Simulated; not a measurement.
# Geometry relaxation, with input and output: CH6ClNSi

System: CH6ClNSi.
Method: RKS PBE0-D4/def2-SVP.

The input holds or restrains some coordinates. Figures and captions count atoms from 1; the log counts them from 0 in places.

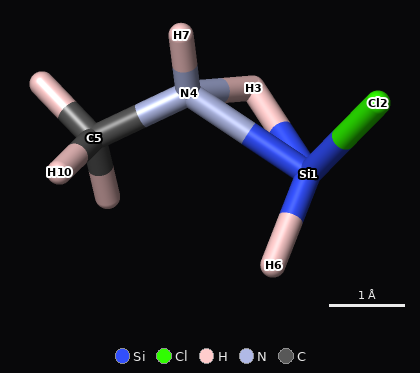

Fig. 1: The input geometry (stick view, seen at a tilt; atoms are numbered from 1 in the order of the input). Bond lengths as drawn: Cl–Si 2.07 Å, C–H 1.09 Å, C–N 1.45 Å, H–N 1.02 to 1.27 Å, H–Si 1.47 to 1.71 Å and N–Si 1.94 Å.

Input file:
```yaml
crystal:
  periodic: [false, false, false]
  atoms:
    - {symbol: Si, position_ang: [-0.734000, -0.274600, -1.505100]}
    - {symbol: Cl, position_ang: [0.386000, 0.720000, -2.935700]}
    - {symbol: H, position_ang: [-1.187400, 0.800900, -0.254500]}
    - {symbol: N, position_ang: [0.009700, 0.554000, 0.088700]}
    - {symbol: C, position_ang: [0.195900, -0.211800, 1.300000]}
    - {symbol: H, position_ang: [-0.087600, -1.590700, -1.502800]}
    - {symbol: H, position_ang: [0.714900, 1.276000, -0.024400]}
    - {symbol: H, position_ang: [-0.627400, -0.921500, 1.376300]}
    - {symbol: H, position_ang: [0.198700, 0.424400, 2.188700]}
    - {symbol: H, position_ang: [1.131100, -0.776600, 1.268800]}
basis:
  gaussian: {orbitals: def2-SVP}
hamiltonian: {xc: pbe0, dispersion: d4}
relax: {f_tol: 0.04, max_steps: 150, escape_saddle: false, constraints: [{distance: [0, 2]}, {distance: [0, 3]}, {distance: [2, 3]}]}
```

Command:
```bash
dft run in.yaml --threads 4 --pin off --events-out ev --progress --plain --max-ram 9574MiB
```

The program's output:
```
Functional definition: PBE0
  name "PBE0"
  cite "Adamo & Barone, J. Chem. Phys. 110, 6158 (1999) doi:10.1063/1.478522"
  cite "Perdew, Burke & Ernzerhof, Phys. Rev. Lett. 77, 3865 (1996) doi:10.1103/PhysRevLett.77.3865"
  parent pbe
  parameter a = 0.25
  parameter kappa = 0.804
  parameter beta = 0.06672455060314922
  exchange = (1 - a)*pbe_x(kappa = kappa, mu = beta*pi^2/3) + a*exact_x
  correlation = pbe_c(beta = beta)
1006 factors; integrals over basis functions are off by at most 5.1e-4 eV
mean field evaluation 1: about -23001.0173 eV, gradient 4.3e1 eV
mean field evaluation 2: about -22995.0601 eV, gradient 6.6e1 eV
mean field evaluation 4: about -23005.2578 eV, gradient 2.8e0 eV
mean field evaluation 8: about -23005.2898 eV, gradient 1.1e-1 eV
mean field evaluation 16: about -23005.2899 eV, gradient 2.5e-5 eV
mean field -23005.28987402 eV, -845.4288093248 hartree, gradient 2.5e-5 eV, S^2 0.000000; 0 other end points of the search recorded, 0 dependent functions left out
the calculation of the forces begins
reference -23005.28989980 eV, -845.4288102720 hartree; 25, 25 occupied and 69, 69 virtual orbitals, 1006 factors
relax step   1: F+E_penalty+E_count = -23005.46830312 eV  Δ(F+E_penalty+E_count) = +0.000e0 eV  max|allowed force component| = 8.563e-1 eV/Å  Δτ_max = 0.0000 Å  (27 SCF iters, accepted)
  distance Si 0 - H 2 held at 1.710635 Å   reaction = -4.2176e-1 eV/Å
  distance Si 0 - N 3 held at 1.944188 Å   reaction = -3.7625e-1 eV/Å
  distance H 2 - N 3 held at 1.269565 Å   reaction = +1.7794e0 eV/Å
these checks for a lower state are left out or cut short: starts, cluster_reference, orbital_swaps, neighbouring_geometries, increment
1006 factors; integrals over basis functions are off by at most 5.5e-4 eV
mean field -23005.36665537 eV, -845.4316309872 hartree, gradient 7.0e-5 eV, S^2 0.000000; 0 other end points of the search recorded, 0 dependent functions left out
the calculation of the forces begins
reference -23005.36668126 eV, -845.4316319387 hartree; 25, 25 occupied and 69, 69 virtual orbitals, 1006 factors
relax step   2: F+E_penalty+E_count = -23005.54563363 eV  Δ(F+E_penalty+E_count) = -7.733e-2 eV  max|allowed force component| = 2.550e-1 eV/Å  Δτ_max = 0.0664 Å  (27 SCF iters, accepted)
  distance Si 0 - H 2 held at 1.710635 Å   reaction = -8.7119e-1 eV/Å
  distance Si 0 - N 3 held at 1.944188 Å   reaction = -3.7306e-1 eV/Å
  distance H 2 - N 3 held at 1.269565 Å   reaction = +2.1222e0 eV/Å
these checks for a lower state are left out or cut short: starts, cluster_reference, orbital_swaps, neighbouring_geometries, increment
1006 factors; integrals over basis functions are off by at most 5.7e-4 eV
mean field -23005.37766662 eV, -845.4320356432 hartree, gradient 6.6e-5 eV, S^2 0.000000; 0 other end points of the search recorded, 0 dependent functions left out
the calculation of the forces begins
reference -23005.37769250 eV, -845.4320365944 hartree; 25, 25 occupied and 69, 69 virtual orbitals, 1006 factors
relax step   3: F+E_penalty+E_count = -23005.55738752 eV  Δ(F+E_penalty+E_count) = -1.175e-2 eV  max|allowed force component| = 9.787e-2 eV/Å  Δτ_max = 0.0484 Å  (26 SCF iters, accepted)
  distance Si 0 - H 2 held at 1.710635 Å   reaction = -1.0973e0 eV/Å
  distance Si 0 - N 3 held at 1.944188 Å   reaction = -3.1635e-1 eV/Å
  distance H 2 - N 3 held at 1.269565 Å   reaction = +2.3088e0 eV/Å
these checks for a lower state are left out or cut short: starts, cluster_reference, orbital_swaps, neighbouring_geometries, increment
1006 factors; integrals over basis functions are off by at most 5.8e-4 eV
mean field evaluation 32: about -23005.3793 eV, gradient 6.3e-5 eV
mean field -23005.37926418 eV, -845.4320943525 hartree, gradient 6.3e-5 eV, S^2 0.000000; 0 other end points of the search recorded, 0 dependent functions left out
the calculation of the forces begins
reference -23005.37929008 eV, -845.4320953042 hartree; 25, 25 occupied and 69, 69 virtual orbitals, 1006 factors
relax step   4: F+E_penalty+E_count = -23005.55883481 eV  Δ(F+E_penalty+E_count) = -1.447e-3 eV  max|allowed force component| = 5.546e-2 eV/Å  Δτ_max = 0.0189 Å  (26 SCF iters, accepted)
  distance Si 0 - H 2 held at 1.710635 Å   reaction = -1.0759e0 eV/Å
  distance Si 0 - N 3 held at 1.944188 Å   reaction = -3.0050e-1 eV/Å
  distance H 2 - N 3 held at 1.269565 Å   reaction = +2.3288e0 eV/Å
these checks for a lower state are left out or cut short: starts, cluster_reference, orbital_swaps, neighbouring_geometries, increment
1006 factors; integrals over basis functions are off by at most 5.8e-4 eV
mean field -23005.38010103 eV, -845.4321251063 hartree, gradient 9.0e-6 eV, S^2 0.000000; 0 other end points of the search recorded, 0 dependent functions left out
the calculation of the forces begins
reference -23005.38012691 eV, -845.4321260572 hartree; 25, 25 occupied and 69, 69 virtual orbitals, 1006 factors
relax step   5: F+E_penalty+E_count = -23005.55970812 eV  Δ(F+E_penalty+E_count) = -8.733e-4 eV  max|allowed force component| = 2.388e-2 eV/Å  Δτ_max = 0.0131 Å  (23 SCF iters, accepted)
  distance Si 0 - H 2 held at 1.710635 Å   reaction = -1.0882e0 eV/Å
  distance Si 0 - N 3 held at 1.944188 Å   reaction = -2.7850e-1 eV/Å
  distance H 2 - N 3 held at 1.269565 Å   reaction = +2.3469e0 eV/Å
```

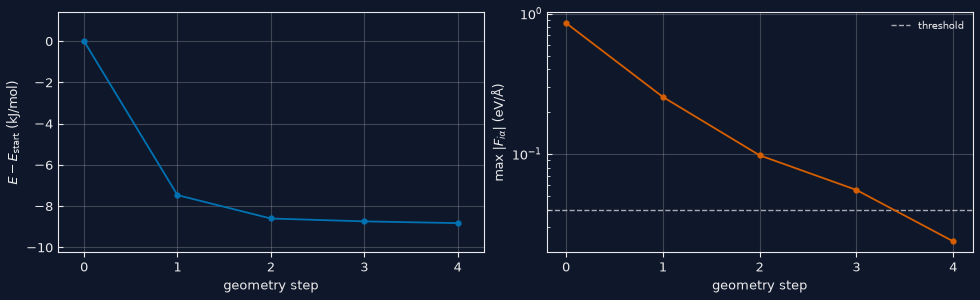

Fig. 2: Progress of the restrained relaxation, step by step (the first geometry is step 0 here and step 1 in the log).

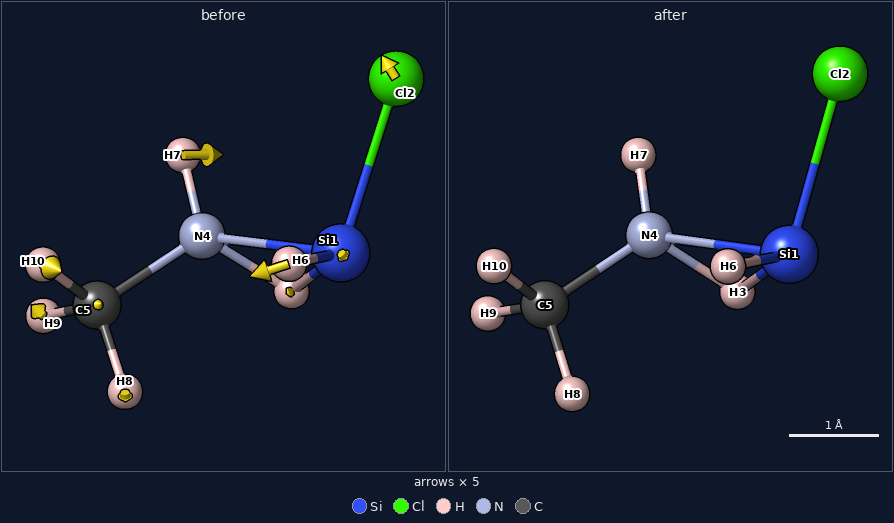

Fig. 3: Before (left) and after (right) the restrained relaxation, at one scale (ball-and-stick view, seen at a tilt). The yellow arrows give the displacements, magnified 5 times. The energy falls by 8.82 kJ/mol in 4 geometry steps. The largest force component left free by the constraints goes from 0.86 to 0.024 eV/Å. The largest move after the best rigid fit is that of H7, 0.11 Å. By element the largest moves are H 0.11 Å, Cl 0.07 Å, Si 0.03 Å, C 0.02 Å, N 0.01 Å. Distances before and after: Si1–H6 1.466 → 1.525 Å, Si1–Cl2 2.071 → 2.126 Å, C5–H10 1.093 → 1.103 Å, N4–H7 1.016 → 1.020 Å. Among the angles that change: H3–N4–H7 119.1° → 113.0°, C5–N4–H7 112.4° → 117.9°, H3–Si1–H6 132.8° → 128.5°. (Atoms are counted from 1 in the order of the input.)

```
1006 factors; integrals over basis functions are off by at most 5.8e-4 eV
mean field -23005.38010103 eV, -845.4321251063 hartree, gradient 9.0e-6 eV, S^2 0.000000; 1 other end points of the search recorded, 0 dependent functions left out
the calculation of the forces begins
reference -23005.38012691 eV, -845.4321260572 hartree; 25, 25 occupied and 69, 69 virtual orbitals, 1006 factors
Total energy: -23005.55973399 eV, -845.4387264957 hartree
Atom 0 at    -0.760884    -0.264079    -1.503673 Å, force     0.179699    -0.786215    -1.048432 eV/Å
Atom 1 at     0.447602     0.743887    -2.933206 Å, force    -0.002252    -0.019626     0.023883 eV/Å
Atom 2 at    -1.187939     0.803292    -0.236939 Å, force     1.945392     0.210574     1.380773 eV/Å
Atom 3 at     0.015829     0.553666     0.079954 Å, force    -2.124668     0.578933    -0.355125 eV/Å
Atom 4 at     0.197543    -0.222802     1.285614 Å, force     0.008195    -0.001404    -0.010978 eV/Å
Atom 5 at    -0.057181    -1.613600    -1.411779 Å, force    -0.014785     0.018346     0.000102 eV/Å
Atom 6 at     0.641666     1.343906    -0.077147 Å, force    -0.007751    -0.008166     0.010578 eV/Å
Atom 7 at    -0.653283    -0.914928     1.394729 Å, force     0.011342     0.006059     0.003525 eV/Å
Atom 8 at     0.244413     0.406029     2.187493 Å, force     0.004823    -0.000960    -0.004532 eV/Å
Atom 9 at     1.112134    -0.835272     1.214955 Å, force     0.000005     0.002460     0.000205 eV/Å
Dipole moment:     0.163473     0.104971     0.920505 e Å
```

Trajectory as extended XYZ (Å, eV, eV/Å), 5 frames, from step=1 to step=5:
```
10
Properties=species:S:1:pos:R:3:forces:R:3 step=1 energy=-23005.46830
Si   -0.7340   -0.2746   -1.5051   -0.8884  -0.1867  -0.4551
Cl    0.3860    0.7200   -2.9357    0.4675   0.4131  -0.5161
H    -1.1874    0.8009   -0.2545    1.6897   0.2280   1.2460
N     0.0097    0.5540    0.0887   -1.3754   0.2644  -0.2345
C     0.1959   -0.2118    1.3000   -0.2367   0.1465  -0.1932
H    -0.0876   -1.5907   -1.5028    0.4857  -0.8258   0.1421
H     0.7149    1.2760   -0.0244   -0.0665   0.3818  -0.3314
H    -0.6274   -0.9215    1.3763   -0.2756  -0.3402   0.1866
H     0.1987    0.4244    2.1887   -0.0509   0.1307   0.2365
H     1.1311   -0.7766    1.2688    0.2506  -0.2118  -0.0810
10
Properties=species:S:1:pos:R:3:forces:R:3 step=2 energy=-23005.54563
Si   -0.7582   -0.2717   -1.5059   -0.0949  -0.5583  -0.8984
Cl    0.4067    0.7513   -2.9425    0.0949   0.0519  -0.0739
H    -1.1832    0.8036   -0.2452    1.9012   0.2638   1.3226
N     0.0187    0.5501    0.0756   -1.7962   0.4371  -0.1453
C     0.1917   -0.2188    1.2913   -0.0679   0.0598  -0.0926
H    -0.0631   -1.6040   -1.4425    0.1519  -0.2550   0.0149
H     0.6982    1.3005   -0.0553   -0.1636   0.1027  -0.1689
H    -0.6423   -0.9275    1.3913   -0.0683  -0.0607   0.0167
H     0.2091    0.4207    2.1847   -0.0114   0.0244   0.0573
H     1.1223   -0.8041    1.2486    0.0543  -0.0656  -0.0322
10
Properties=species:S:1:pos:R:3:forces:R:3 step=3 energy=-23005.55739
Si   -0.7689   -0.2707   -1.4982    0.2337  -0.8042  -1.0566
Cl    0.4308    0.7438   -2.9285   -0.0083   0.0101  -0.0147
H    -1.1838    0.8106   -0.2393    1.9668   0.2243   1.3947
N     0.0191    0.5546    0.0759   -2.0410   0.5534  -0.2344
C     0.1943   -0.2212    1.2860   -0.0091   0.0238  -0.0223
H    -0.0497   -1.6143   -1.4277   -0.0411   0.0176   0.0246
H     0.6654    1.3326   -0.0706   -0.0979  -0.0399  -0.0558
H    -0.6515   -0.9204    1.3916    0.0120   0.0195  -0.0143
H     0.2290    0.4113    2.1867    0.0100  -0.0200  -0.0188
H     1.1153   -0.8262    1.2242   -0.0251   0.0153  -0.0025
10
Properties=species:S:1:pos:R:3:forces:R:3 step=4 energy=-23005.55883
Si   -0.7595   -0.2667   -1.5027    0.1735  -0.7886  -1.0462
Cl    0.4374    0.7511   -2.9372   -0.0057  -0.0471   0.0457
H    -1.1833    0.8054   -0.2389    1.9406   0.2082   1.3748
N     0.0198    0.5534    0.0784   -2.0911   0.5862  -0.3209
C     0.1960   -0.2221    1.2867    0.0167  -0.0055  -0.0300
H    -0.0581   -1.6199   -1.4118   -0.0083   0.0555  -0.0133
H     0.6512    1.3409   -0.0752   -0.0348  -0.0278  -0.0004
H    -0.6529   -0.9178    1.3915    0.0156   0.0177  -0.0018
H     0.2359    0.4073    2.1890    0.0063  -0.0065  -0.0179
H     1.1134   -0.8315    1.2202   -0.0127   0.0081   0.0101
10
Properties=species:S:1:pos:R:3:forces:R:3 step=5 energy=-23005.55971
Si   -0.7609   -0.2641   -1.5037    0.1797  -0.7862  -1.0484
Cl    0.4476    0.7439   -2.9332   -0.0023  -0.0196   0.0239
H    -1.1879    0.8033   -0.2369    1.9454   0.2106   1.3808
N     0.0158    0.5537    0.0800   -2.1247   0.5789  -0.3551
C     0.1975   -0.2228    1.2856    0.0082  -0.0014  -0.0110
H    -0.0572   -1.6136   -1.4118   -0.0148   0.0183   0.0001
H     0.6417    1.3439   -0.0771   -0.0078  -0.0082   0.0106
H    -0.6533   -0.9149    1.3947    0.0113   0.0061   0.0035
H     0.2444    0.4060    2.1875    0.0048  -0.0010  -0.0045
H     1.1121   -0.8353    1.2150    0.0000   0.0025   0.0002
```

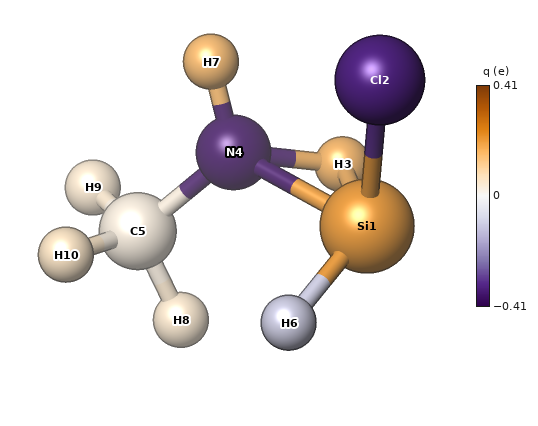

Fig. 4: Mulliken charges, as the colour of each atom (ball-and-stick view, seen at a tilt; atoms are numbered from 1 in the order of the input). By element: Si +0.22, Cl −0.34, H −0.10 to +0.19, N −0.39 and C +0.04 e.

Summary:

| quantity | value |
| --- | --- |
| outcome | converged under the restraints of the input |
| total energy | −23005.5597 eV |
| mean-field energy | −23005.3801 eV |
| dispersion energy | −0.1796 eV |
| SCF solution under orbital rotations | stable |
| largest force (length of the vector) at the end, held atoms and coordinates included | 2.395 eV/Å |
| dipole moment | 4.52 D |
| hardware | 4 threads of Arm Neoverse V1, 23 GiB of memory available, shared host |
| wall time | 8.6 s (CPU time 28 s) |
| peak memory | 0.19 GiB |
